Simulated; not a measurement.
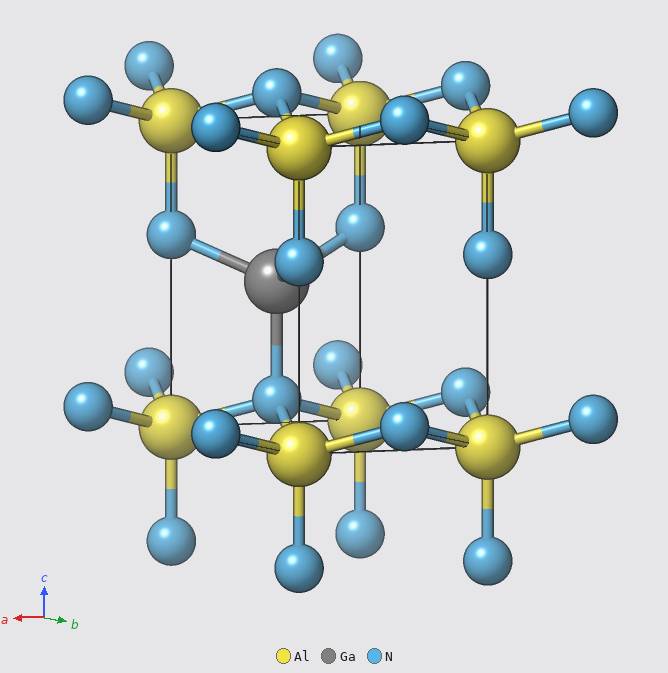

An orthographic ball-and-stick view of the structure, from a general direction. Thin lines show the simulation cell, with boundary atoms drawn in all their periodic places. Some atoms of the next cells are drawn as well.

Input deck:
```yaml
crystal:
  lattice:
    - [3.1452826441, 0.0, 0.0]
    - [-1.572641322, 2.7238946718, 0.0]
    - [0.0, 0.0, 5.09689373]
  atoms:
    - { symbol: Al, position: [0.0, 0.0, 0.99926377] }
    - { symbol: Ga, position: [0.66666667, 0.33333333, 0.49717421] }
    - { symbol: "N", position: [0.66666667, 0.33333333, 0.11180364] }
    - { symbol: "N", position: [0.0, 0.0, 0.62815839] }
basis:
  ecutwfc: 500
kpoints:
  mp_grid: { grid: [12, 12, 6] }
hamiltonian:
  xc: r2scan
scf:
  occupations: { method: gaussian, width: 0.02 }
output:
  forces: true
  stress: true
  eigenvalues: true
  populations: true
```
Run as:
```sh
dft run input.yaml --threads 1 --pin off --max-ram 2560MiB --backend cpu --events-out ev --progress --plain --runs-dir out
```

Electronic-structure method: DFT r2SCAN, scalar-relativistic, plane waves, PAW. Parameters: 500 eV cutoff, k-mesh 12×12×6, Gaussian smearing of 0.02 eV, no spin polarisation.

Question: Does it come out as a metal, or with a gap?

Answer: An insulator at this level, with a gap of 3.37 eV on the k-mesh (the true edges may lie between mesh points, so the gap can be somewhat smaller).

Question: What pressure does the calculation give for this cell?

Answer: The computed pressure is -0.4 GPa (stretched: it would shrink).

Provenance: a structure listed in the Materials Project. Earlier steps of the study may have refined or changed the cell and positions. It went into a calculation with the program.

Timing: the r2SCAN single point behind this (4 atoms in its input) took 8 s of wall time on one thread of Intel Xeon 6975P-C (Granite Rapids), with a peak memory of 0.54 GiB. The host was shared, so the time is rough. The program was a development build.
